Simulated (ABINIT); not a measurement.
PbO (Massicot), treated twice.

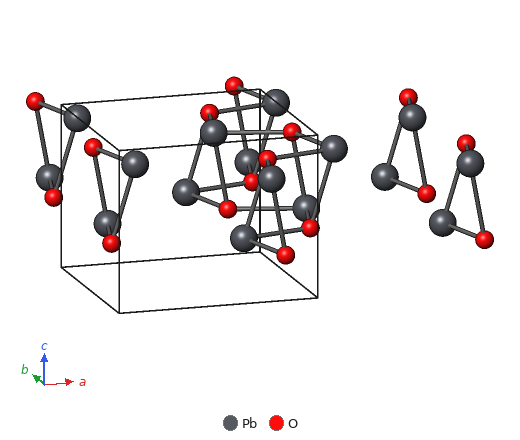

The structure (lead dark grey, oxygen red). 2×2×1 cells are drawn.

```xyz
8
Lattice="5.8931 0.0000 0.0000 0.0000 5.4904 0.0000 0.0000 0.0000 4.7528" Properties=species:S:1:pos:R:3 pbc="T T T"
Pb    1.3536    5.4267    1.1882
Pb    4.5395    0.0637    3.5646
Pb    1.3536    2.8089    3.5646
Pb    4.5395    2.6815    1.1882
O     5.0993    0.5035    1.1882
O     0.7938    4.9869    3.5646
O     5.0993    2.2417    3.5646
O     0.7938    3.2487    1.1882
```

The cell and positions come from the Crystallography Open Database and are kept as given unless a step says otherwise. Spin-orbit coupling is left out unless a run names it.

The first (ABINIT, G0W0 on LDA, norm-conserving files, 2×2×2 mesh, 157 bands, screening to 106.1 eV, Godby-Needs plasmon pole) moved the gap on the mesh from 2.48 eV to 3.29 eV.

What gap does the second give (ABINIT, evGW on LDA, norm-conserving files, 2×2×2 mesh, 157 bands, screening to 106.1 eV, Godby-Needs plasmon pole, carried to self-consistency)?

3.55 eV, that is +0.26 eV from the first. Updating W too weakens the screening and widens the gap further.

A denser mesh or path gives a starting gap of 2.08 eV: the GW mesh misses a band edge, so its gaps are not the fundamental one.

The 2×2×2 mesh is coarse for this cell, which bears on the long-range parts of exchange and screening.

Wall times in the study that this comes from, which may hold more runs than are used here (ABINIT, LDA, PbO, 8 atoms, cutoff 42 Ha), on shared hosts:

| run | k-mesh | bands | screening cutoff | frequencies | hardware | runs | wall time |
| --- | --- | --- | --- | --- | --- | --- | --- |
| SCF | 4×4×4 | – | – | – | 16 MPI ranks of Arm Neoverse V2 | 1 | 1.7 min |
| states at fixed density | 2×2×2 | 171 | – | – | 8 MPI ranks × 2 threads of Arm Neoverse V2 | 1 | 62 s |
| screening | 2×2×2 | 157 | 3.9 Ha | plasmon pole | 16 MPI ranks of Arm Neoverse V2 | 1 | 70 s |
| G0W0 self-energy | 2×2×2 | 157 | 3.9 Ha | plasmon pole | 16 MPI ranks of Arm Neoverse V2 | 1 | 13 s |
| screening, one cycle | 2×2×2 | 157 | 3.9 Ha | plasmon pole | 16 MPI ranks of Arm Neoverse V2 | 6 | 26 to 48 s each |
| evGW self-energy, one cycle | 2×2×2 | 157 | 3.9 Ha | plasmon pole | 16 MPI ranks of Arm Neoverse V2 | 3 | 2 min each |

Each time is that of one step. Some steps read the files of earlier runs, which need not all be listed here.

[Paths, hosts, dates, memory and timing lines, banners, echoed tables and standing remarks are left out of the program output.]

[Logs are printed without paths, hosts, clocks, repeated set-up lines and the standing remarks that a program may print on its own settings, such as how far it seeks lower states.]

[Runs of the session that timed out or met a known fault of the program may be left out.]

[Hosts, paths, dates, database ids (printed as entryN), source tags and the programs' standing remarks are cut or masked in the printed files.]

[G0W0 gaps are taken among the corrected bands and points alone; a level outside them can change the order at an edge.]

[Where the unnamed code stands beside ABINIT at settings called matched, ABINIT's density can come from a denser mesh and the files from another edition; pairs whose starting gaps differed by over 0.03 eV were left out, so agreement reads better than it is.]
